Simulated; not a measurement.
# CeO2 (Fm-3m): phonons and vibrational spectra

Wanted: phonon frequencies of CeO2 (Fm-3m) and what follows from them.

Method: DFT PBEsol+U, scalar-relativistic, plane waves, PAW.

**Measured values to reproduce.**

“New synchrotron powder diffraction facility for long-duration experiments” (2017, pmc:5294393) reports for CeO2, cubic fluorite, by synchrotron X-ray powder diffraction, refinement (NIST standard powder, 100 micrometre thin sample, 25 keV beam): lattice constant a (cubic a, average of weekly measurements over 17 weeks) 5.41168 ± 2e-05 Å [Average of repeated refinements on a certified reference powder (certified a = 5.41165 …].

For CeO2, fluorite (strain-free reference powder, 300 K), “Probing individual layers in functional oxide multilayers by wavelength-dependent Raman scattering” (2012, arxiv:1205.3334) gives, by Raman scattering: Raman mode (F2g) about 465 cm⁻¹.

Most raw output is cut from this account.

## 1. Set-up

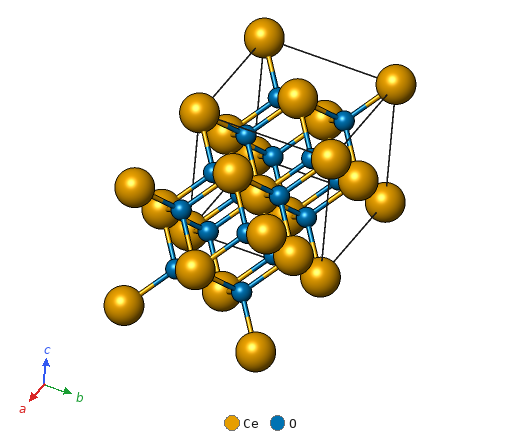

The cell as given, from a free direction (cerium orange, oxygen blue). 2×1×1 cells are drawn. This picture shows the conventional cell, with its axes. Some periodic images of atoms are drawn too.

Structure file:

```cif
data_structure
_symmetry_space_group_name_H-M 'Fm-3m'
_symmetry_Int_Tables_number 225
_cell_length_a 5.4073
_cell_length_b 5.4073
_cell_length_c 5.4073
_cell_angle_alpha 90.000
_cell_angle_beta 90.000
_cell_angle_gamma 90.000
_cell_volume 158.10
loop_
_atom_site_label
_atom_site_type_symbol
_atom_site_symmetry_multiplicity
_atom_site_Wyckoff_symbol
_atom_site_fract_x
_atom_site_fract_y
_atom_site_fract_z
_atom_site_occupancy
Ce1 Ce 4 a 0.00000 0.00000 0.00000 1
O1 O 8 c 0.25000 0.75000 0.75000 1
```

## 2. Relaxation

Harmonic phonons are second derivatives at a point where the forces vanish, and they are wanted at zero stress, so atoms and cell are relaxed first.

Contents of input.yaml:

```yaml
crystal:
  lattice:
    - [0.0, 2.70365, 2.70365]
    - [2.70365, 0.0, 2.70365]
    - [2.70365, 2.70365, 0.0]
  atoms:
    - { symbol: Ce, position: [0.0, 0.0, 0.0] }
    - { symbol: O, position: [0.25, 0.25, 0.25] }
    - { symbol: O, position: [0.75, 0.75, 0.75] }
kpoints:
  mp_grid: { grid: [8, 8, 8] }
hamiltonian:
  xc: pbesol
  hubbard:
    sites: [{ species: Ce, l: f, u_eff: 5.0 }]
    projectors: ortho-atomic
scf:
  occupations: { method: gaussian, width: 0.02 }
output:
  forces: true
  stress: true
  eigenvalues: true
relax:
  adjacent_minimum: "off"
  f_tol: 0.005
  max_steps: 80
  cell: { stress_tol: 0.05 }
```

Started as:

```sh
$ dft run input.yaml --threads 4 --pin off --max-ram 15360MiB --backend cpu --events-out ev --progress --plain --runs-dir out
```

It took 2.3 s on 4 threads of Intel Xeon Platinum 8375C at 2.90GHz (Ice Lake), shared host; peak memory 0.43 GiB; 7.3 s of CPU time.

Little changed from the start: no atom moved by 0.005 Å and no cell edge by 0.1 %.

Numbers from this step:

```
pressure           : 0.01041 GPa
gap on the k-mesh  : 2.378 eV
volume per atom    : 13.20 Å³
direct gap on mesh : 2.542 eV
```

In this step the volume went from 13.18 to 13.20 Å³/atom.

## 3. Bringing the structure to rest

The relaxation is repeated from its end on the same settings, as a check that it has come to rest.

Changes to input.yaml since step 2:

```diff
@@ -2,5 +2,5 @@
   lattice:
-    - [0.0, 2.70365, 2.70365]
-    - [2.70365, 0.0, 2.70365]
-    - [2.70365, 2.70365, 0.0]
+    - [0.0, 2.7050933668, 2.7050933668]
+    - [2.7050933668, 0.0, 2.7050933668]
+    - [2.7050933668, 2.7050933668, 0.0]
   atoms:
```

Run time: 1.6 s. Hardware: 4 threads; peak memory 0.42 GiB.

Little changed from the start: no atom moved by 0.005 Å and no cell edge by 0.1 %.

In this step the volume went from 13.20 to 13.20 Å³/atom.

## 4. Tight relaxation

Phonons need a cell at rest on their own settings, so the relaxation is repeated with tight tolerances on forces and stress, using the mesh and the filling of the phonon run that follows.

Changes to input.yaml since step 3:

```diff
@@ -17,3 +17,3 @@
 scf:
-  occupations: { method: gaussian, width: 0.02 }
+  occupations: { method: fixed }
 output:
@@ -24,4 +24,4 @@
   adjacent_minimum: "off"
-  f_tol: 0.005
-  max_steps: 80
-  cell: { stress_tol: 0.05 }
+  f_tol: 0.001
+  max_steps: 60
+  cell: { stress_tol: 0.01 }
```

Run time: 2 s. Hardware: 4 threads; peak memory 0.42 GiB.

Little changed from the start: no atom moved by 0.005 Å and no cell edge by 0.1 %.

Numbers from this step:

```
pressure           : -0.008074 GPa
direct gap on mesh : 2.541 eV
```

The forces vanish by symmetry and the pressure is -0.008 GPa, within the tolerances set. The cell now holds 13.20 Å³/atom.

## 5. Linear response at the zone centre

The zone centre is the only wavevector solved here; it holds the modes that light can see, as far as symmetry allows. The response to a homogeneous field gives the Born charges and the dielectric tensor.

input.yaml, the sections that differ from step 4:

```yaml
crystal:
  lattice:
    - [0.0, 2.705177073, 2.705177073]
    - [2.705177073, 0.0, 2.705177073]
    - [2.705177073, 2.705177073, 0.0]
  atoms:
    - { symbol: Ce, position: [0.0, 0.0, 0.0] }
    - { symbol: O, position: [0.25, 0.25, 0.25] }
    - { symbol: O, position: [0.75, 0.75, 0.75] }
scf:
  occupations: { method: fixed }
  convergence: { dr2_threshold: 1.0e-10 }
output:
  eigenvalues: true
phonons:
  method: dfpt
  dielectric: true
  rigid_motions: translations
# kpoints, hamiltonian: as in step 4
# relax: removed
```

The job ended after 22 s (4 threads; peak memory 0.73 GiB).

This step gave:

| Quantity | Value |
| --- | --- |
| sum-rule residual before enforcement | 9.22e-5 eV/Å² |
| miss of the charge sum rule | 4.02e-4 e |
| estimated error of the dielectric tensor | 0.01881 |
| estimated error of the Born charges | 0.01893 e |
| point group | m-3m |
| highest optical mode at the zone centre (no LO-TO term) | 446.9 cm⁻¹ |
| lowest optical zone-centre mode | 279.6 cm⁻¹ |
| mean high-frequency dielectric constant | 6.490 |
| largest Born charge (third of the trace) | 5.552 e |
| mean static dielectric constant | 25.31 |
| top of the zone-centre spectrum with the field | 552.0 cm⁻¹ |

Without the LO-TO term. Patterns of degenerate modes are one choice out of their space. Modes at Γ, with each element's share of the kinetic energy:

| mode | frequency (cm⁻¹) | symmetry | Ce % | O % |
| --- | --- | --- | --- | --- |
| 1 | 0.0 | acoustic | 81 | 19 |
| 2 | 0.0 | acoustic | 81 | 19 |
| 3 | 0.0 | acoustic | 81 | 19 |
| 4 | 279.6 | T1u | 19 | 81 |
| 5 | 279.6 | T1u | 19 | 81 |
| 6 | 279.6 | T1u | 19 | 81 |
| 7 | 446.9 | T2g | 0 | 100 |
| 8 | 446.9 | T2g | 0 | 100 |
| 9 | 446.9 | T2g | 0 | 100 |

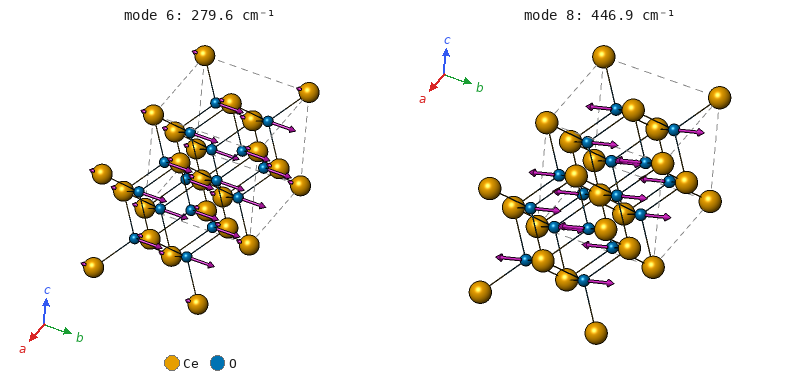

Displacement patterns of modes 6 and 8 at Γ; arrows are exaggerated. 2×1×1 conventional cells are drawn. Some periodic images of atoms are drawn too.

Optical modes at the zone centre, without and with the macroscopic field of the longitudinal modes; each column is sorted by frequency, so a row need not hold one and the same mode. Modes with and without the field, by row:

```csv
rank among optical modes,no field (cm⁻¹),"q along (1, 0, 0) (cm⁻¹)"
1,279.6,279.6
2,279.6,279.6
3,279.6,446.9
4,446.9,446.9
5,446.9,446.9
6,446.9,552
```

Born charge (rows field, columns displacement) (e), principal values of the symmetric part by kind of site:

```
atom  atoms with these values    low  middle   high   mean
 Ce1                        1   5.55    5.55   5.55   5.55
  O2                        2  -2.78   -2.78  -2.78  -2.78
```

In full for Ce1:

```
5.55 0.00 0.00
0.00 5.55 0.00
0.00 0.00 5.55
```

High-frequency dielectric tensor:

```
6.49 0.00 0.00
0.00 6.49 0.00
0.00 0.00 6.49
```

Static dielectric tensor (ions relaxed, fixed cell):

```
25.31  0.00  0.00
 0.00 25.31  0.00
 0.00  0.00 25.31
```

Transverse modes. Lines of the infrared spectrum (strongest = 100):

```csv
position (cm⁻¹),label,relative intensity
280,T1u,100
447,T2g,0.0
```

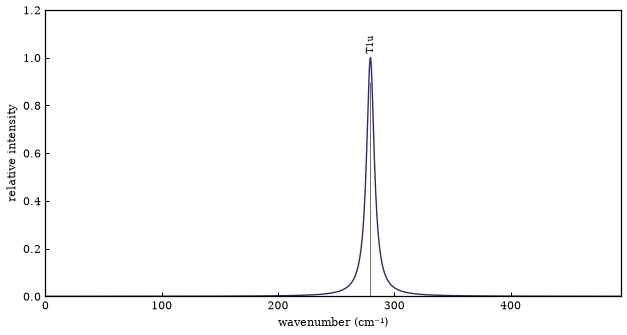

The infrared spectrum, broadened with Lorentzians of width 8 cm⁻¹; bars mark the lines.

Before it was imposed, the acoustic sum rule was missed by 9.2e-5 eV/Å² and the charge sum rule by 4.0e-4 e. Small misses are needed for a sound result but don't prove that mesh and cutoff are converged. The lowest optical mode is real, 280 cm⁻¹.

## 6. Summary of results

```yaml
space_group_after_relaxation_within_0p01_a: Fm-3m
volume_per_atom: 13.2 Å³
gap_on_the_k_mesh: 2.38 eV
highest_optical_mode_at_the_zone_centre_no_lo_to_term: 447 cm⁻¹
top_of_the_zone_centre_spectrum_with_the_field: 552 cm⁻¹
lowest_optical_zone_centre_mode: 280 cm⁻¹
mean_high_frequency_dielectric_constant: 6.49
mean_static_dielectric_constant: 25.3
largest_born_charge_third_of_the_trace: 5.55 e
imaginary_modes_at_gamma_the_only_wavevector_solved: none
```

The structure is stable against zone-centre distortions, since no mode there is imaginary; other wavevectors were not solved, so zone-boundary instabilities are untested. Without the field, the optical modes at Γ span 280 to 447 cm⁻¹. No dispersion was computed. The highest mode in this list at Γ, 446.9 cm⁻¹, is mostly motion of O (100 % of the kinetic energy). With the macroscopic field of the longitudinal modes the top of the zone-centre spectrum lies at 552 cm⁻¹, against 447 cm⁻¹ without it. Lattice motion raises the mean dielectric constant from 6.490 to 25.31. The strongest infrared line is at 280 cm⁻¹. Spin-orbit coupling is left out, which can matter for the heavy elements here. These are harmonic frequencies at zero temperature: anharmonic shifts, linewidths and thermal expansion are left out.

Calculation against experiment:

```
              quantity  measured   PBEsol+U, PAW
lattice constant a (Å)   5.41168  5.410 (-0.0 %)
Raman mode, F2g (cm⁻¹)       465    447 (-3.9 %)
```

Measured values from pmc:5294393 (2017) and arxiv:1205.3334 (2012).

Verdict: The lattice constant a matches within 0.05 %: good agreement. The Raman mode is off by -3.9 %: fair agreement. The grades are ours: good and fair within 0.7 and 1.5 % for the lattice constant a and 3 and 7 % for the Raman mode. Zero-point motion and thermal expansion (measured at up to 300 K) are not in the computed lattice constants and Raman mode.

[Logs are printed without paths, hosts, clocks, repeated set-up lines and the standing remarks that a program may print on its own settings, such as how far it seeks lower states.]

[Hosts, paths, dates, database ids (printed as entryN), source tags and the programs' standing remarks are cut or masked in the printed files.]
